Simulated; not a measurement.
# λ, α²F and ρ(T) of BaSn5 (P6/mmm)

Question: is the lattice of BaSn5 (P6/mmm) stable, and if so, what are its coupling constant and resistivity?

Calculated with an electronic-structure code; DFT PBEsol, scalar-relativistic, plane waves, PAW.

**What experiment says.**

For BaSn5 (Sn-flux-grown single crystal), “Physical properties of single crystalline BaSn5” (2012, arxiv:1201.5861) gives, by relaxation heat capacity: Sommerfeld coefficient γ (electronic heat capacity coefficient, normal state in 20 kOe) 10.8 mJ/(mol K²).

Most raw output is cut from this account.

### 1. Starting point

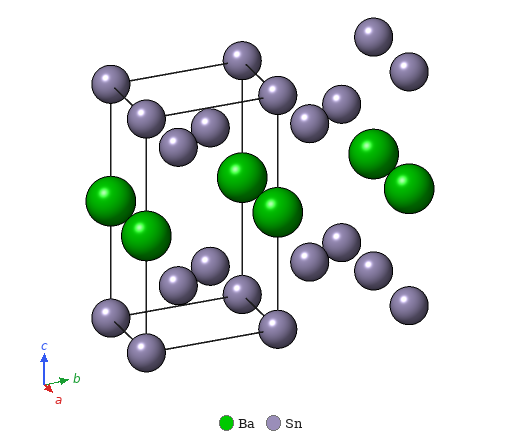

The starting structure, seen slightly off an axis (barium green, tin purple). 1×2×1 cells are drawn. Some periodic images of atoms are drawn too.

As a file:

```cif
data_structure
_symmetry_space_group_name_H-M 'P 1'
_symmetry_Int_Tables_number 1
_cell_length_a 5.3873
_cell_length_b 5.3873
_cell_length_c 7.3131
_cell_angle_alpha 90.000
_cell_angle_beta 90.000
_cell_angle_gamma 120.000
_cell_volume 183.81
loop_
_atom_site_label
_atom_site_type_symbol
_atom_site_fract_x
_atom_site_fract_y
_atom_site_fract_z
_atom_site_occupancy
Ba1 Ba 0.00000 0.00000 0.50000 1
Sn2 Sn 0.66667 0.33333 0.79599 1
Sn3 Sn 0.00000 0.00000 0.00000 1
Sn4 Sn 0.66667 0.33333 0.20401 1
Sn5 Sn 0.33333 0.66667 0.20401 1
Sn6 Sn 0.33333 0.66667 0.79599 1
```

### 2. Relaxing cell and atoms

Lattice constant and positions set the bands and the force constants, so the cell is relaxed first.

Input file input.yaml:

```yaml
crystal:
  lattice:
    - [5.3873463238, 0.0, 0.0]
    - [-2.6936731619, 4.6655787754, 0.0]
    - [0.0, 0.0, 7.31305726]
  atoms:
    - { symbol: Ba, position: [0.0, 0.0, 0.5] }
    - { symbol: Sn, position: [0.66666667, 0.33333333, 0.79599496] }
    - { symbol: Sn, position: [0.0, 0.0, 0.0] }
    - { symbol: Sn, position: [0.66666667, 0.33333333, 0.20400504] }
    - { symbol: Sn, position: [0.33333333, 0.66666667, 0.20400504] }
    - { symbol: Sn, position: [0.33333333, 0.66666667, 0.79599496] }
kpoints:
  mp_grid: { grid: [6, 6, 4] }
hamiltonian:
  xc: pbesol
scf:
  occupations: { method: gaussian, width: 0.1 }
output:
  forces: true
  stress: true
  eigenvalues: true
relax:
  adjacent_minimum: "off"
  f_tol: 0.005
  max_steps: 80
  cell: { stress_tol: 0.05 }
```

Started as:

```
dft run input.yaml --threads 16 --pin off --max-ram 61440MiB --backend cuda --events-out ev --progress --plain --runs-dir out
```

The job ended after 4 s (1 × NVIDIA GB200 with 16 threads of Arm Neoverse V2, shared host; peak memory 1.2 GiB; 7.5 s of CPU time).

The steps of the relaxation:

```csv
step,energy less that of the first step (eV),largest force component (eV/Å),pressure (GPa),volume (Å³)
1,0.0000,0.0818,-1.77,183.81
2,-0.0719,0.0995,0.21,174.50
3,-0.0744,0.0197,-0.03,174.59
4,-0.0746,0.0015,0.00,174.65
5,-0.0733,0.0012,-0.01,174.65
```

The log counts 1 steps on a newly chosen plane-wave basis, not all of them marked here; energy and pressure can jump at such steps.

The run keeps the 24 symmetry operations that it works with, so distortions that break them were not tested.

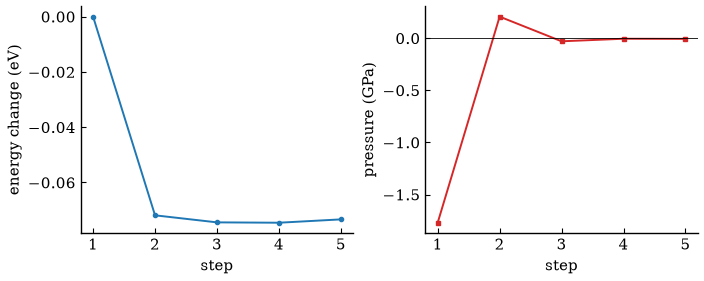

Energy and pressure along the relaxation.

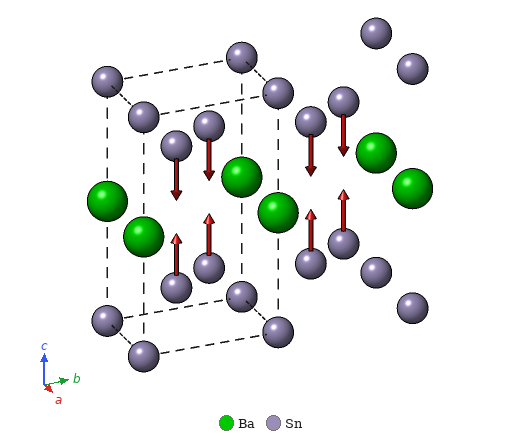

Displacements in the relaxation, exaggerated, measured against the changing cell; the longest in the cell stands for 0.03 Å. 1×2×1 cells are drawn. Some periodic images of atoms are drawn too.

```
conventional cell, symmetrised  before  after  change
                         a (Å)   5.387  5.357  -0.6 %
                         b (Å)   5.387  5.357  -0.6 %
                         c (Å)   7.313  7.028  -3.9 %
              volume (Å³/atom)   30.64  29.11  -5.0 %
```

The atoms that moved most (Å, as changes of fractional coordinates times the final cell):

```csv
atom,dx,dy,dz,length
Sn4,0.000,0.000,0.031,0.031
Sn5,0.000,0.000,0.031,0.031
Sn2,0.000,0.000,-0.031,0.031
Sn6,0.000,0.000,-0.031,0.031
```

Final coordinates:

```xyz
6
Lattice="5.3566 0.0000 0.0000 -2.6783 4.6389 0.0000 0.0000 0.0000 7.0284" Properties=species:S:1:pos:R:3 pbc="T T T"
Ba    0.0000    0.0000    3.5142
Sn    2.6783    1.5463    5.5636
Sn    0.0000    0.0000    0.0000
Sn    2.6783    1.5463    1.4648
Sn    0.0000    3.0926    1.4648
Sn    0.0000    3.0926    5.5636
```

Numbers from this step:

- pressure: -0.006122 GPa
- volume per atom: 29.11 Å³
- metallic on mesh: yes
- gap on the k-mesh: 0 eV

The largest force is now 0.0012 eV/Å and the largest stress component 0.017 GPa.

### 3. Relaxing tightly for phonons

Residual forces and stress shift phonon frequencies, so the cell is relaxed again, with tight thresholds and the mesh and smearing of this input.

Input file input.yaml:

```yaml
crystal:
  lattice:
    - [5.3565737155, 0.0, 0.0]
    - [-2.6782868578, 4.6389289149, 0.0]
    - [0.0, 0.0, 7.0283642613]
  atoms:
    - { symbol: Ba, position: [0.0, 0.0, 0.5] }
    - { symbol: Sn, position: [0.6666666667, 0.3333333333, 0.7915938716] }
    - { symbol: Sn, position: [0.0, 0.0, 0.0] }
    - { symbol: Sn, position: [0.6666666667, 0.3333333333, 0.2084061284] }
    - { symbol: Sn, position: [0.3333333333, 0.6666666667, 0.2084061284] }
    - { symbol: Sn, position: [0.3333333333, 0.6666666667, 0.7915938716] }
kpoints:
  mp_grid: { grid: [6, 6, 4] }
hamiltonian:
  xc: pbesol
scf:
  occupations: { method: methfessel_paxton, width: 0.2 }
output:
  forces: true
  stress: true
  eigenvalues: true
relax:
  adjacent_minimum: "off"
  f_tol: 0.001
  max_steps: 60
  cell: { stress_tol: 0.01 }
```

Elapsed: 3.4 s, on 1 × NVIDIA GB200 with 16 threads; peak memory 1.1 GiB.

Little changed from the start: no atom moved by 0.005 Å and no cell edge by 0.1 %.

This step gave:

```
pressure        : -5.19e-6 GPa
volume per atom : 29.10 Å³
```

The largest force is now 1.2e-5 eV/Å and the largest stress component 1.4e-4 GPa, small enough for phonons.

### 4. Coupling and resistivity: q 3×3×1, k 6×6×4, scattering 8×8×8

Phonons, couplings and the Boltzmann equation in one run.

Input file input.yaml:

```yaml
crystal:
  lattice:
    - [5.3562471968, 0.0, 0.0]
    - [-2.6781235984, 4.6386461414, 0.0]
    - [0.0, 0.0, 7.028100234]
  atoms:
    - { symbol: Ba, position: [0.0, 0.0, 0.5] }
    - { symbol: Sn, position: [0.6666666667, 0.3333333333, 0.7916892493] }
    - { symbol: Sn, position: [0.0, 0.0, 0.0] }
    - { symbol: Sn, position: [0.6666666667, 0.3333333333, 0.2083107507] }
    - { symbol: Sn, position: [0.3333333333, 0.6666666667, 0.2083107507] }
    - { symbol: Sn, position: [0.3333333333, 0.6666666667, 0.7916892493] }
kpoints:
  mp_grid: { grid: [6, 6, 4] }
hamiltonian:
  xc: pbesol
scf:
  occupations: { method: methfessel_paxton, width: 0.2 }
output:
  eigenvalues: true
phonons:
  method: dfpt
  qmesh: [3, 3, 1]
  temperatures: { t_max: 1000, t_step: 50 }
  qpath:
    path:
      - [[0.0, 0.0, 0.0], [0.5, 0.0, 0.0], [0.33333333, 0.33333333, 0.0], [0.0, 0.0, 0.0], [0.0, 0.0, 0.5], [0.5, 0.0, 0.5], [0.33333333, 0.33333333, 0.5], [0.0, 0.0, 0.5]]
      - [[0.5, 0.0, 0.5], [0.5, 0.0, 0.0]]
    npoints: 6
  electrical_resistivity:
    mesh: [8, 8, 8]
    temperatures: [20.0, 50.0, 80.0, 100.0, 150.0, 200.0, 273.0, 300.0, 400.0, 500.0, 600.0, 800.0]
  superconductivity: { mesh: [8, 8, 8] }
```

It took 20 s on 1 × NVIDIA GB200 with 16 threads; peak memory 3.2 GiB; 2.4 min of CPU time.

Numbers from this step:

```yaml
zero_point_energy: 0.08795 eV/cell
share_of_imaginary_modes_in_the_plain_interpolation_between_solved_wavevectors: 0
highest_frequency_solved_or_plainly_interpolated: 136.8 cm⁻¹
mean_sound_speed: 1.359 km/s
debye_temperature_elastic: 132 K
debye_temperature_second_moment: 160 K
resistivity_at_300_k: 34.64 μΩ cm, mean of the axes
coupling_constant_lambda: 1.06
density_of_states_at_the_fermi_level: 1.505 states/eV a spin and cell
log_mean_phonon_energy_omega_log: 6.272 meV
transport_coupling_constant_lambda_tr: 1.028, 1.028, 0.9701 (xx, yy, zz)
drude_plasma_energy: 7.794, 7.794, 4.218 eV (xx, yy, zz)
resistivity_times_mean_free_path: 8.796, 8.796, 23.44 × 10⁻¹⁶ Ω m² (xx, yy, zz)
second_moment_phonon_energy_omega: 8.19 meV
```

The Eliashberg function α²F has structure finer than the step of the table below, so its rows give means over 1 meV, whole bins alone (the curve runs from 0.066 to 16.9 meV). Peaks (meV: height): α²F 3.9: 0.402, 5.4: 0.772, 7.9: 0.848, 14.4: 0.464, 14.9: 0.375, 16.5: 1.12, 16.8: 0.569; α²F tr 5.4: 0.836, 7.9: 0.803, 8.3: 0.412, 14.4: 0.467, 14.9: 0.388, 16.5: 1.01, 16.8: 0.552.

The Eliashberg function α²F by phonon energy; means over each step:

```csv
phonon energy (meV),α²F,α²F tr
1,0.00380,0.00162
2,0.0197,0.0119
3,0.153,0.139
4,0.306,0.287
5,0.564,0.571
6,0.289,0.289
7,0.228,0.222
8,0.426,0.395
9,0.255,0.238
10,0.134,0.127
11,0.0929,0.0955
12,0.207,0.211
13,0.217,0.220
14,0.248,0.239
15,0.237,0.221
16,0.225,0.192
```

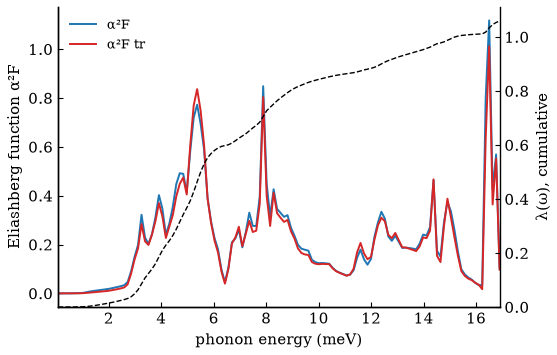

Eliashberg function α²F against phonon energy. The dashed line is the running λ.

By its own test the run is not converged in the mesh. λ = 1.06 and 34.6 μΩ cm at 300 K. The run's own test puts 51 % between its two finest meshes on the component of the resistivity at 300 K that moves most, so it is not converged. By the run's own test λ moves by 19 % between its two finest scattering meshes.

(Continued in part 2 of 2.)

[Logs are printed without paths, hosts, clocks, repeated set-up lines and the standing remarks that a program may print on its own settings, such as how far it seeks lower states.]

[Hosts, paths, dates, database ids (printed as entryN), source tags and the programs' standing remarks are cut or masked in the printed files.]
